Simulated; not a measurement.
## Preparing FeClO (Pmmn) as a host crystal

Before any defect goes in: FeClO (Pmmn) at rest, and how it screens a charge.

Program: an electronic-structure code. Level of theory: plane-wave PAW DFT, PBEsol+U; relaxation of the host's cell and atoms, in the first sound run; inputs show where later runs differ. Results are calculated unless marked as measured.

### 1. The starting structure

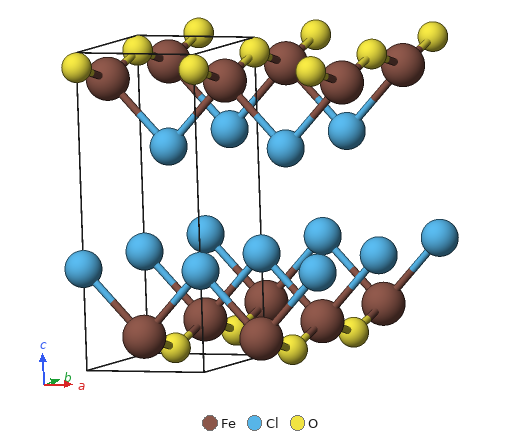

The cell as given, slightly off an axis (iron brown, chlorine blue, oxygen yellow). 2×2×1 cells are drawn. Some periodic images of atoms are drawn too.

### 2. Host cell relaxation

Lattice and positions are set free, within the symmetry that the program keeps.

Input file cell/input.yaml:

```yaml
crystal:
  lattice:
    - [3.2769045, 0.0, 0.0]
    - [0.0, 3.8481086, 0.0]
    - [0.0, 0.0, 8.1780163]
  atoms:
    - { symbol: Fe, position: [0.5, 0.0, 0.10924739], spin: 5.0 }
    - { symbol: Fe, position: [0.0, 0.5, 0.89075261], spin: 5.0 }
    - { symbol: Cl, position: [0.0, 0.0, 0.31957286] }
    - { symbol: Cl, position: [0.5, 0.5, 0.68042714] }
    - { symbol: O, position: [0.0, 0.0, 0.95295788] }
    - { symbol: O, position: [0.5, 0.5, 0.04704212] }
magnetization:
  spin_polarized: true
  initial_magnetization: 10
  spin_locking: { lock_magnetization: hard }
basis:
  ecutwfc: 420
  xc_grid: 2
hamiltonian:
  xc: pbesol
  hubbard: { sites: [{ species: Fe, l: d, u_eff: 4.0 }] }
kpoints:
  mp_grid: { grid: [8, 7, 4] }
scf:
  occupations: { method: fixed }
  max_iter: 100
relax:
  f_tol: 0.005
  max_steps: 60
  cell: {}
output:
  forces: true
  stress: true
checkpoint:
  write: "../cell.run"
  compress: false
  write_wavefunctions: false
  write_every: 100000
```

Launch:

```sh
$ dft run input.yaml --threads 8 --pin off --max-ram 15073MiB --backend cpu --events-out ev --progress --plain --runs-dir out
```

Numbers of over 12 decimals in the logs are rounded to 6 here.

Log:

```text
[... repeated set-up lines and file paths are left out, and long positions are rounded to six places ...]
Fe: projections on atomic orbitals take those of the free atom [Ne] 3s2 3p6 3d6 4s2, of charge +0.00 (hamiltonian.pseudopotentials.projection_atoms); the dataset's partial waves leave at most 1.1e-6 of an orbital's norm unspanned inside its sphere
Cl: projections on atomic orbitals take those of the free atom [Ne] 3s2 3p5, of charge +0.00 (hamiltonian.pseudopotentials.projection_atoms); the dataset's partial waves leave at most 2.1e-7 of an orbital's norm unspanned inside its sphere
O: projections on atomic orbitals take those of the free atom [He] 2s2 2p4, of charge +0.00 (hamiltonian.pseudopotentials.projection_atoms); the dataset's partial waves leave at most 1.9e-8 of an orbital's norm unspanned inside its sphere
Engine: dft, aarch64-unknown-linux-gnu
Pseudopotentials: kind: paw
Pseudopotential: Fe, paw, valence charge 16, recommended cutoff 420 eV (normal), Fe.paw
Pseudopotential: Cl, paw, valence charge 7, recommended cutoff 420 eV (normal), Cl.paw
Pseudopotential: O, paw, valence charge 6, recommended cutoff 420 eV (normal), O.paw
Functional definition: PBEsol
  exchange = pbesol_x
  correlation = pbesol_c
Crystal: 6 atoms, lattice volume = 103.124 Å³
Basis set: ecut = 420 eV, 2029 PW (Γ), exchange–correlation on 48×54×120 points (8 copies of the dense FFT grid, shifted against one another)
Bands: 41, of which v1, the nominal top of the filled ones, is band 29 counted from 1 (28 counted from 0)
Symmetry: 8 space group operations
Space group: Pmmn (ITA 59), of the structure as read, at distance tolerance 4.7e-5 Å
Magnetic group: BNS 59.405 (UNI 503), of the structure as read, at distance tolerance 4.7e-5 Å
k-points: 60 of 224
Non-local potential: Fe, projectors of the file, l = 0: 3, l = 1: 2, l = 2: 3, l = 3: 1
Non-local potential: Cl, projectors of the file, l = 0: 2, l = 1: 2, l = 2: 2
Non-local potential: O, projectors of the file, l = 0: 2, l = 1: 2, l = 2: 1
PAW form: soft (Blöchl's): semilocal exchange-correlation on the pseudo side does not see the compensation charge
PAW frozen core: Fe, regenerated for the run's functional, and the local potential with it (the file was generated under x = pbe(κ = 0.804, μ = 0.219515), c = pbe(β = 0.066725))
PAW frozen core: Cl, regenerated for the run's functional, and the local potential with it (the file was generated under x = pbe(κ = 0.804, μ = 0.219515), c = pbe(β = 0.066725))
PAW frozen core: O, regenerated for the run's functional, and the local potential with it (the file was generated under x = pbe(κ = 0.804, μ = 0.219515), c = pbe(β = 0.066725))
PAW one-centre angular grid: Fe, 590 points (default); XC on 64 Gauss nodes
PAW one-centre angular grid: Cl, 110 points (default); XC on 64 Gauss nodes
PAW one-centre angular grid: O, 110 points (default); XC on 64 Gauss nodes
Initial density: superposition of atomic densities (chi_scale 0.1, normalization cell, long waves kept (reshape's long-wave potential 0.14 eV rms))
Starting moments: Σ|m| = 10 μB on 2 of 6 sites
Initial wavefunctions: pseudopotential atomic-orbital guess
Functional: x = pbesol(κ = 0.804, μ = 0.123457), c = pbesol(β = 0.046)
iter 1 solved again at ethr=2.60e-3 eV; its pass at ethr=3.10e-3 eV (dr2=1.51e0 eV) is discarded
SCF iter   1: F=—  HF=-12137.078985 eV  |F-HF|=—  |Δ(HF+E_count)|=         —  Δρ=4.12e-2 (↑2.39e-2 ↓4.12e-2)  dr2=1.53e0  dr2_m=7.19e-1  M=10.000 μB ∫|m|=10.000 μB  β_m=0.30  ethr=2.60e-3  ⟨swp⟩=1.0  Hψ=22652  notcnv=0  defer=325
preconditioner: auto → Resta (q_TF=auto, 2.479 Å⁻¹)  ε∞=5.7  [insulator: Δε(μ)=1.129 eV  Ē_g=10.977 eV  n_scr=26 (ndim 8)  ℏωp=23.7 eV  f_vac=0.149  ε∞_Penn≈5.7]
spin=Collinear: Resta preconditioning applied to the charge; magnetization (m = ρ↑ − ρ↓) channel mixes plain (no charge-response kernel on spin).
SCF iter   2: F=—  HF=-12137.599955 eV  |F-HF|=—  |Δ(HF+E_count)|=   5.21e-1  Δρ=2.36e-2 (↑2.08e-2 ↓2.36e-2)  dr2=4.69e-1  dr2_m=3.17e-1  M=10.000 μB ∫|m|=10.000 μB  β_m=0.54  ethr=2.60e-3  ⟨swp⟩=2.5  Hψ=6649  notcnv=0  defer=757
SCF iter   3: F=—  HF=-12138.342598 eV  |F-HF|=—  |Δ(HF+E_count)|=   7.43e-1  Δρ=2.32e-2 (↑4.57e-3 ↓2.32e-2)  dr2=4.48e-1  dr2_m=1.44e-1  M=10.000 μB ∫|m|=10.000 μB  β_m=0.50  ethr=8.09e-4  ⟨swp⟩=2.0  Hψ=8524  notcnv=0  defer=755
SCF iter   4: F=—  HF=-12138.343565 eV  |F-HF|=—  |Δ(HF+E_count)|=   9.67e-4  Δρ=3.85e-3 (↑3.85e-3 ↓3.31e-3)  dr2=1.14e-2  dr2_m=9.39e-3  M=10.000 μB ∫|m|=10.001 μB  β_m=0.57  ethr=7.72e-4  ⟨swp⟩=2.0  Hψ=6673  notcnv=0  defer=756
SCF iter   5: F=—  HF=-12138.350447 eV  |F-HF|=—  |Δ(HF+E_count)|=   6.88e-3  Δρ=2.80e-3 (↑1.00e-3 ↓2.80e-3)  dr2=6.72e-3  dr2_m=2.80e-3  M=10.000 μB ∫|m|=10.001 μB  β_m=0.78  ethr=1.96e-5  ⟨swp⟩=2.0  Hψ=6182  notcnv=0  defer=1198
SCF iter   6: F=—  HF=-12138.352701 eV  |F-HF|=—  |Δ(HF+E_count)|=   2.25e-3  Δρ=2.76e-4 (↑2.76e-4 ↓2.74e-4)  dr2=3.93e-4  dr2_m=1.14e-5  M=10.000 μB ∫|m|=10.002 μB  β_m=0.89  ethr=1.16e-5  ⟨swp⟩=2.3  Hψ=6788  notcnv=0  defer=1198
SCF iter   7: F=—  HF=-12138.352884 eV  |F-HF|=—  |Δ(HF+E_count)|=   1.82e-4  Δρ=2.26e-4 (↑9.27e-5 ↓2.26e-4)  dr2=7.81e-5  dr2_m=6.98e-6  M=10.000 μB ∫|m|=10.002 μB  β_m=0.94  ethr=6.78e-7  ⟨swp⟩=2.1  Hψ=6769  notcnv=0  defer=1196
SCF iter   8: F=—  HF=-12138.352918 eV  |F-HF|=—  |Δ(HF+E_count)|=   3.42e-5  Δρ=9.00e-5 (↑3.32e-5 ↓9.00e-5)  dr2=1.31e-5  dr2_m=1.39e-6  M=10.000 μB ∫|m|=10.002 μB  β_m=0.97  ethr=1.35e-7  ⟨swp⟩=2.1  Hψ=6331  notcnv=0  defer=665
SCF iter   9: F=—  HF=-12138.352924 eV  |F-HF|=—  |Δ(HF+E_count)|=   5.99e-6  Δρ=8.54e-6 (↑5.50e-6 ↓8.54e-6)  dr2=2.42e-7  dr2_m=8.69e-9  M=10.000 μB ∫|m|=10.002 μB  β_m=0.99  ethr=2.26e-8  ⟨swp⟩=2.2  Hψ=6604  notcnv=0  defer=893
SCF iter  10: F=—  HF=-12138.352924 eV  |F-HF|=—  |Δ(HF+E_count)|=   4.02e-7  Δρ=7.07e-6 (↑4.75e-6 ↓7.07e-6)  dr2=1.18e-7  dr2_m=2.95e-9  M=10.000 μB ∫|m|=10.002 μB  β_m=0.99  ethr=1.72e-10  ⟨swp⟩=4.1  Hψ=14456  notcnv=0
SCF iter  11: F=-12138.352924 eV  HF=-12138.352924 eV  |F-HF|=1.01e-9  |Δ(HF+E_count)|=   7.49e-8  Δρ=2.35e-6 (↑1.73e-6 ↓2.35e-6)  dr2=1.39e-8  dr2_m=4.42e-10  M=10.000 μB ∫|m|=10.002 μB  ethr=1.72e-10  ⟨swp⟩=4.0  Hψ=14092  notcnv=0
SCF 1 converged in 11 iterations: F = -12138.352924 eV  dr2 = 1.39e-8
  greatest PAW one-centre occupation: 1.002 electrons in one spin orbital (limit 2), on the Fe atom at site 1 (counted from 0), in its partial waves of l = 1
[...]
E_closure    = -0.000000  (closes the sum)
  Σ components = -12138.356349   (vs F -12138.356349, Δ=0.00e0)
--- Forces (eV/Å), atoms counted from 1 ---
  atom   1  Fe     0.00000000     0.00000000     0.00274915
  atom   2  Fe    -0.00000000    -0.00000000    -0.00274915
  atom   3  Cl     0.00000000    -0.00000000    -0.00130573
  atom   4  Cl    -0.00000000     0.00000000     0.00130573
  atom   5  O     -0.00000000    -0.00000000     0.00073251
  atom   6  O      0.00000000     0.00000000    -0.00073251
  max |Σ_I F_I| component: 5.42e-19 eV/Å
--- Stress (GPa, compression-positive) ---
       -0.012672       0.000000       0.000000
        0.000000      -0.007749       0.000000
        0.000000       0.000000       0.029119
  P = ⅓ Tr σ = 0.0029 GPa (0.029 kbar)
Occupation matrices written to <dir>
--- The result so far, ahead of a search for a lower minimum behind the relaxation; the run's own can be another ---
--- Relaxed structure (6 steps of the walk, 6 accepted, 2 SCFs on fresh bases) ---
  F+E_penalty+E_count = -12138.35634873 eV   max|allowed force component| = 2.749e-3 eV/Å   (the final SCF, on the basis selected at the relaxed cell)
  cell:  # Å, volume = 105.5616 Å³
    - [3.277119, 0, -3.1936762889463736e-18]
    - [0, 3.871107, 0]
    - [-7.970307571650913e-18, 0, 8.321061]
  atoms:
    - { symbol: Fe, position: [0.5, 0, 0.107355] }
    - { symbol: Fe, position: [-2.62151084211518e-19, 0.500000, 0.892645] }
    - { symbol: Cl, position: [7.417895105252314e-19, 0, 0.314218] }
    - { symbol: Cl, position: [0.5, 0.500000, 0.685782] }
    - { symbol: O, position: [-2.0876999120282233e-19, 0, 0.954465] }
    - { symbol: O, position: [0.5, 0.500000, 0.045535] }
--- Search for a lower minimum behind the relaxation: the rows below count on from the relaxation's ---
Initial density: superposition of atomic densities (chi_scale 0.1, normalization cell, long waves kept (reshape's long-wave potential 0.15 eV rms))
iter 1 solved again at ethr=2.58e-3 eV; its pass at ethr=3.10e-3 eV (dr2=1.50e0 eV) is discarded
SCF iter   1: F=—  HF=-12137.077276 eV  |F-HF|=—  |Δ(HF+E_count)|=         —  Δρ=4.10e-2 (↑2.34e-2 ↓4.10e-2)  dr2=1.52e0  dr2_m=7.21e-1  M=10.000 μB ∫|m|=10.000 μB  β_m=0.30  ethr=2.58e-3  ⟨swp⟩=1.0  Hψ=22688  notcnv=0  defer=350
SCF iter   2: F=—  HF=-12137.600988 eV  |F-HF|=—  |Δ(HF+E_count)|=   5.24e-1  Δρ=2.33e-2 (↑2.06e-2 ↓2.33e-2)  dr2=4.68e-1  dr2_m=3.16e-1  M=10.000 μB ∫|m|=10.000 μB  β_m=0.54  ethr=2.58e-3  ⟨swp⟩=2.5  Hψ=6644  notcnv=0  defer=754
SCF iter   3: F=—  HF=-12138.346190 eV  |F-HF|=—  |Δ(HF+E_count)|=   7.45e-1  Δρ=2.33e-2 (↑4.50e-3 ↓2.33e-2)  dr2=4.64e-1  dr2_m=1.48e-1  M=10.000 μB ∫|m|=10.000 μB  β_m=0.50  ethr=8.07e-4  ⟨swp⟩=2.0  Hψ=8466  notcnv=0  defer=751
SCF iter   4: F=—  HF=-12138.346692 eV  |F-HF|=—  |Δ(HF+E_count)|=   5.03e-4  Δρ=3.80e-3 (↑3.80e-3 ↓3.35e-3)  dr2=1.14e-2  dr2_m=9.62e-3  M=10.000 μB ∫|m|=10.001 μB  β_m=0.57  ethr=8.00e-4  ⟨swp⟩=2.0  Hψ=6801  notcnv=0  defer=755
SCF iter   5: F=—  HF=-12138.353794 eV  |F-HF|=—  |Δ(HF+E_count)|=   7.10e-3  Δρ=2.82e-3 (↑9.90e-4 ↓2.82e-3)  dr2=6.96e-3  dr2_m=2.88e-3  M=10.000 μB ∫|m|=10.002 μB  β_m=0.78  ethr=1.96e-5  ⟨swp⟩=2.0  Hψ=6181  notcnv=0  defer=1199
SCF iter   6: F=—  HF=-12138.356108 eV  |F-HF|=—  |Δ(HF+E_count)|=   2.31e-3  Δρ=2.83e-4 (↑2.78e-4 ↓2.83e-4)  dr2=4.20e-4  dr2_m=1.20e-5  M=10.000 μB ∫|m|=10.002 μB  β_m=0.89  ethr=1.20e-5  ⟨swp⟩=2.4  Hψ=6816  notcnv=0  defer=1198
SCF iter   7: F=—  HF=-12138.356302 eV  |F-HF|=—  |Δ(HF+E_count)|=   1.95e-4  Δρ=2.28e-4 (↑9.46e-5 ↓2.28e-4)  dr2=8.07e-5  dr2_m=7.25e-6  M=10.000 μB ∫|m|=10.002 μB  β_m=0.94  ethr=7.25e-7  ⟨swp⟩=2.2  Hψ=6813  notcnv=0  defer=1199
SCF iter   8: F=—  HF=-12138.356341 eV  |F-HF|=—  |Δ(HF+E_count)|=   3.92e-5  Δρ=9.32e-5 (↑3.52e-5 ↓9.32e-5)  dr2=1.46e-5  dr2_m=1.54e-6  M=10.000 μB ∫|m|=10.002 μB  β_m=0.97  ethr=1.39e-7  ⟨swp⟩=2.0  Hψ=6476  notcnv=0  defer=737
SCF iter   9: F=—  HF=-12138.356348 eV  |F-HF|=—  |Δ(HF+E_count)|=   6.87e-6  Δρ=8.88e-6 (↑5.80e-6 ↓8.88e-6)  dr2=2.88e-7  dr2_m=1.12e-8  M=10.000 μB ∫|m|=10.002 μB  β_m=0.96  ethr=2.52e-8  ⟨swp⟩=2.2  Hψ=6655  notcnv=0  defer=930
SCF iter  10: F=—  HF=-12138.356349 eV  |F-HF|=—  |Δ(HF+E_count)|=   4.43e-7  Δρ=8.06e-6 (↑4.78e-6 ↓8.06e-6)  dr2=1.50e-7  dr2_m=4.69e-9  M=10.000 μB ∫|m|=10.002 μB  β_m=0.98  ethr=1.72e-10  ⟨swp⟩=3.0  Hψ=11247  notcnv=0
SCF iter  11: F=-12138.356349 eV  HF=-12138.356349 eV  |F-HF|=9.82e-11  |Δ(HF+E_count)|=   9.74e-8  Δρ=2.50e-6 (↑1.73e-6 ↓2.50e-6)  dr2=1.58e-8  dr2_m=6.09e-10  M=10.000 μB ∫|m|=10.002 μB  ethr=1.72e-10  ⟨swp⟩=2.8  Hψ=9449  notcnv=0
SCF 1 converged in 11 iterations: F = -12138.356349 eV  dr2 = 1.58e-8
a single-point calculation of the run's input, under the relaxation's own `scf.mixing.negative_modes` where the relaxation goes by `scf.lower_state_search: light` itself or types `scf.max_iter`, was made at the relaxed geometry, from the atoms, in 11 SCF [...]
SCF converged after 8 iterations
Stability checked in part: among states of this total moment the steps that led to this state did not find it unstable. No probe was made; neither looks for a lower state of another moment (fixed_total_moment; see scf.lower_state_search)
Magnetization: 10.0000 μB (34.0000 up, 24.0000 down)
Absolute magnetization: 10.0018 μB (∫|ρ↑−ρ↓|, with the PAW one-centre terms)
Spin contamination: 0.0079 ħ² per cell (⟨S²⟩ above its minimum at these occupations)
Per-site moments (μB) at R_I (Å): [(3.880208, 0.826132), (3.880208, 0.826132), (0.206453, 0.980313), [... 3 left out ...]
Free energy (F): -12138.356349 eV
Harris-Foulkes:  -12138.356349 eV  (|F-HF|=2.36e-11)
Internal energy: -12138.356349 eV  (E = F + TS)
E sigma→0 (E₀):  -12138.356349 eV
Fermi energy:    4.810597 (↑ 4.810597, ↓ 4.092194) eV
--- Per-component energies (eV) ---
  E_band       = -988.728387
  E_kinetic    = 1336.750915
  E_local      = -11820.809589  (includes V_loc(G=0)·N_el)
  E_nonlocal   = 608.160513
  E_hartree    = 5140.808496
  E_xc         = -582.731236
  E_vxc        = -720.400174  (∫ρ·V_xc dr)
  E_hubbard    = 2.686525  (on-site DFT+U / exact-exchange correction)
  E_vhub       = -18.006655  (the Hubbard potential's part of the band-sum identity)
  E_paw        = -4257.818333  (= ΣΔE_a)
  E_vpaw       = -656.046773  (= ΣTr[D̂ρ^β])
  E_aug_tail   = 0.006478  (compensation charges beyond the density's cutoff)
  E_ewald      = -2565.995961
  E_core_change = 0.585843  (= ΣΔE_core)
  E_smearing   = -0.000000  (= −TS)
  E_closure    = -0.000000  (closes the sum)
  Σ components = -12138.356349   (vs F -12138.356349, Δ=0.00e0)
--- Forces (eV/Å), atoms counted from 1 ---
  atom   1  Fe     0.00000000     0.00000000     0.00274915
  atom   2  Fe    -0.00000000    -0.00000000    -0.00274915
  atom   3  Cl     0.00000000    -0.00000000    -0.00130573
  atom   4  Cl    -0.00000000     0.00000000     0.00130573
  atom   5  O     -0.00000000    -0.00000000     0.00073251
  atom   6  O      0.00000000     0.00000000    -0.00073251
  max |Σ_I F_I| component: 5.42e-19 eV/Å
--- Stress (GPa, compression-positive) ---
       -0.012672       0.000000       0.000000
        0.000000      -0.007749       0.000000
        0.000000       0.000000       0.029119
  P = ⅓ Tr σ = 0.0029 GPa (0.029 kbar)
--- Relaxed structure (6 steps of the walk, 6 accepted, 2 SCFs on fresh bases) ---
  F+E_penalty+E_count = -12138.35634873 eV   max|allowed force component| = 2.749e-3 eV/Å   (the final SCF, on the basis selected at the relaxed cell)
  cell:  # Å, volume = 105.5616 Å³
    - [3.277119, 0, -3.1936762889463736e-18]
    - [0, 3.871107, 0]
    - [-7.970307571650913e-18, 0, 8.321061]
  atoms:
    - { symbol: Fe, position: [0.5, 0, 0.107355] }
    - { symbol: Fe, position: [-2.62151084211518e-19, 0.500000, 0.892645] }
    - { symbol: Cl, position: [7.417895105252314e-19, 0, 0.314218] }
    - { symbol: Cl, position: [0.5, 0.500000, 0.685782] }
    - { symbol: O, position: [-2.0876999120282233e-19, 0, 0.954465] }
    - { symbol: O, position: [0.5, 0.500000, 0.045535] }
```

The job ended after 70 s (8 threads of Arm Neoverse N1, shared host; peak memory 0.92 GiB).

Step by step:

```
step  energy less that of the first step (eV)  largest force component (eV/Å)  pressure (GPa)  volume (Å³)
   1                                   0.0000                          0.0696            0.61       103.12
   2                                  -0.0004                          0.0305            0.23       104.00
   3                                  -0.0001                          0.0221           -0.06       104.69
   4                                  -0.0002                          0.0040            0.02       104.76
   5                                  -0.0032                          0.0039            0.06       104.76
   6                                  -0.0026                          0.0041            0.00       105.23
   7                                  -0.0021                          0.0029           -0.01       105.56
  8*                                  -0.0034                          0.0027            0.00       105.56
```

Relaxation steps marked * repeat the geometry before them on a plane-wave basis chosen anew for their cell, so energy and pressure can jump there. The log counts 2 steps on a newly chosen plane-wave basis, not all of them marked here; energy and pressure can jump at such steps.

Forces are held to the 8 operations that the run works with; a distortion that breaks them can't arise in this run.

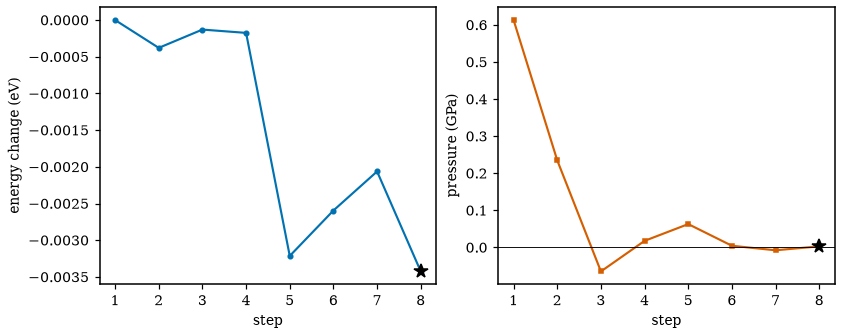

Energy and pressure along the relaxation. Stars mark steps on a basis chosen anew.

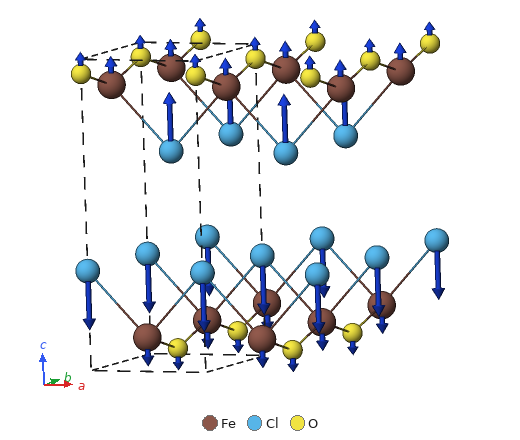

Displacements in the relaxation, exaggerated, measured against the changing cell; the longest in the cell stands for 0.04 Å. 2×2×1 cells are drawn. Some periodic images of atoms are drawn too.

```
conventional cell, symmetrised  before  after  change
                         a (Å)   3.277  3.277  +0.0 %
                         b (Å)   3.848  3.871  +0.6 %
                         c (Å)   8.178  8.321  +1.7 %
              volume (Å³/atom)   17.19  17.59  +2.4 %
```

The atoms that moved most (Å, as changes of fractional coordinates times the final cell):

```
atom     dx     dy      dz  length
 Cl3  0.000  0.000  -0.045   0.045
 Cl4  0.000  0.000   0.045   0.045
 Fe2  0.000  0.000   0.016   0.016
 Fe1  0.000  0.000  -0.016   0.016
  O5  0.000  0.000   0.013   0.013
  O6  0.000  0.000  -0.013   0.013
```

Numbers from this step:

* total moment: 10.00 μB
* integral of the absolute spin density: 10.00 μB
* site moments: 3.880, 3.880, 0.2065, 0.2065, 0.4190, 0.4190 μB
* spin contamination: 0.007918
* pressure: 0.002900 GPa

Site moment by atom:

```
atom  site moment (μB)
 Fe1              3.88
 Fe2              3.88
 Cl3              0.21
 Cl4              0.21
  O5              0.42
  O6              0.42
```

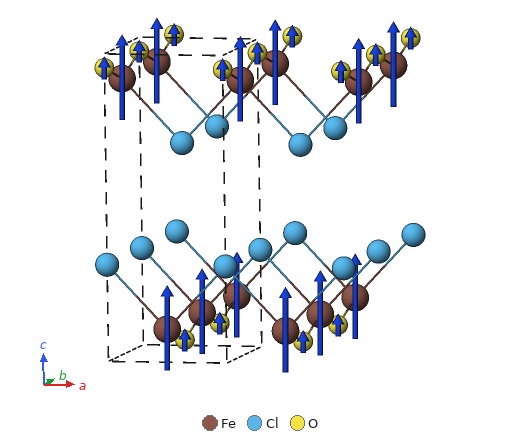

Site moment as arrows, the longest 3.88 μB. Up and down stand for the sign. Arrows give size and sign along the axis of quantisation, drawn up and down the page. Each arrow also spans its atom, so small moments look longer than they are. 2×2×1 cells are drawn. Some periodic images of atoms are drawn too.

The relaxation ends with a largest force component of 0.0027 eV/Å and a pressure of 0.00 GPa.

(Part 1 of 3 ends here.)

[Logs are printed without paths, hosts, clocks, repeated set-up lines and the standing remarks that a program may print on its own settings, such as how far it seeks lower states.]

[Hosts, paths, dates, database ids (printed as entryN), source tags and the programs' standing remarks are cut or masked in the printed files.]

[Runs of the host that timed out are not shown.]

[For some hosts the program warned that the k-mesh of the response run may be too coarse for force constants and the static dielectric constant; such warnings are not always shown.]

[The program warned that the k-mesh of a response run behind this text may be too coarse: force constants, and the static dielectric constant and all else formed from them, are not shown converged.]
